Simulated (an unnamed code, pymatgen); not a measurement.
# Which functional gets the lattice constants of LaMg right?

LaMg in the cubic space group Pm3̄m, with a = 3.965 Å, as measured (Crystal Structures 1, 85 (1963)). The cell and the atoms were relaxed at zero pressure with seven functionals in the unnamed code.

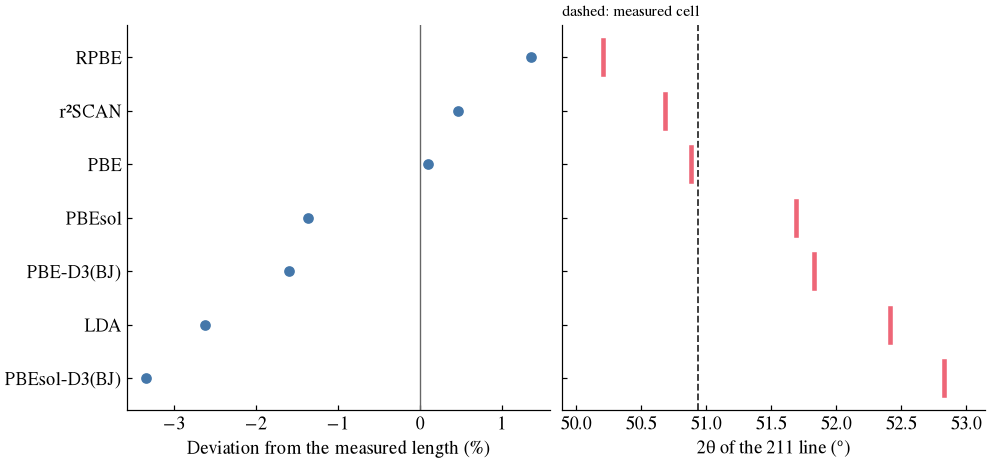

PBE comes closest to the measured volume (+0.3 %); PBEsol-D3(BJ) gives the smallest cell (−9.7 %) and RPBE the largest (+4.1 %). LDA, PBEsol and PBE follow in their usual order: LDA binds most strongly, PBE least. The dispersion correction in PBE-D3(BJ) makes the cell's volume 5.0 % smaller than with PBE alone. In a powder pattern that matters: with X-rays of 1.39222 Å the (211) line stands at 50.94° for the measured cell and between 50.21° and 52.83° for the computed ones, a smaller cell giving the larger angle. The computed cells leave out thermal expansion and zero-point motion, which usually make a real cell slightly larger; the temperature of the measurement isn't recorded.

| functional | a (Å) | volume (%) |
| --- | --- | --- |
| measured | 3.965 |  |
| PBEsol-D3(BJ) | 3.833 | −9.7 |
| LDA | 3.861 | −7.7 |
| PBE-D3(BJ) | 3.902 | −4.7 |
| PBEsol | 3.911 | −4.0 |
| PBE | 3.969 | +0.3 |
| r²SCAN | 3.983 | +1.4 |
| RPBE | 4.019 | +4.1 |

Run times and hardware (LaMg), all on 4 threads of Arm Neoverse V1, shared host:

| program | run | level | atoms | k-mesh | cutoff | wall time |
| --- | --- | --- | --- | --- | --- | --- |
| pymatgen | X-ray powder pattern | – | – | – | – | 1.8 s |
| unnamed code | cell relaxation | PBEsol | 2 | 8×8×8 | 420 eV | 3 s |
| unnamed code | cell relaxation | PBE | 2 | 8×8×8 | 420 eV | 2.3 s |
| unnamed code | cell relaxation | LDA | 2 | 8×8×8 | 420 eV | 2.7 s |
| unnamed code | cell relaxation | PBE-D3(BJ) | 2 | 8×8×8 | 420 eV | 2.3 s |
| unnamed code | cell relaxation | RPBE | 2 | 8×8×8 | 420 eV | 2.4 s |
| unnamed code | cell relaxation | r2SCAN | 2 | 8×8×8 | 500 eV | 5.4 s |
| unnamed code | cell relaxation | PBEsol-D3(BJ) | 2 | 8×8×8 | 420 eV | 2.8 s |
